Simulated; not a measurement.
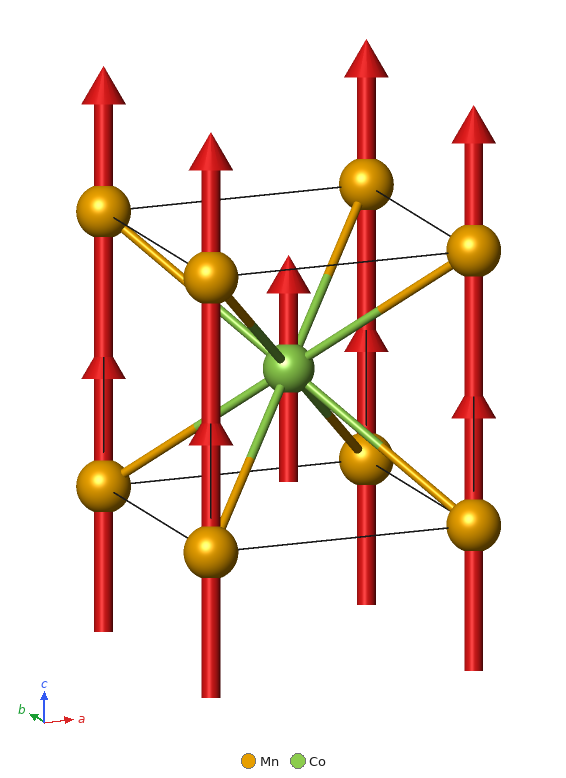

Ball-and-stick representation of a periodic structure, projected slightly off an axis. The parallelepiped is the simulation cell. Arrows are the site magnetic moments above 0.25 μB; longer means larger, and red and blue are up and down (without spin-orbit coupling the axis itself is arbitrary).

This is the state reached for MnCo. Computational set-up: DFT PBE, scalar-relativistic, plane waves, PAW, wavefunction cutoff 420 eV, Brillouin-zone sampling on a 16×16×16 mesh, Gaussian smearing of 0.15 eV, collinear spins.

Question: What order do the moments form, and how large are they?

Answer: Ferromagnetic (within this cell). Site moments: 1 Mn +2.8 μB and 1 Co +1.2 μB. The net spin moment of the whole cell is 4.0 μB.

The structure comes from a structure listed in the Materials Project. Earlier steps of the study may have refined or changed the cell and positions. It was the input of a calculation with the program.

Run time: the PBE single point behind this (2 atoms in its input) took 22 s on one thread (processor not recorded). Launch command: `dft run input.yaml --threads 1 --pin off --max-ram 1228MiB --backend cpu --events-out ev --progress --plain --runs-dir out`. The program was a development build.
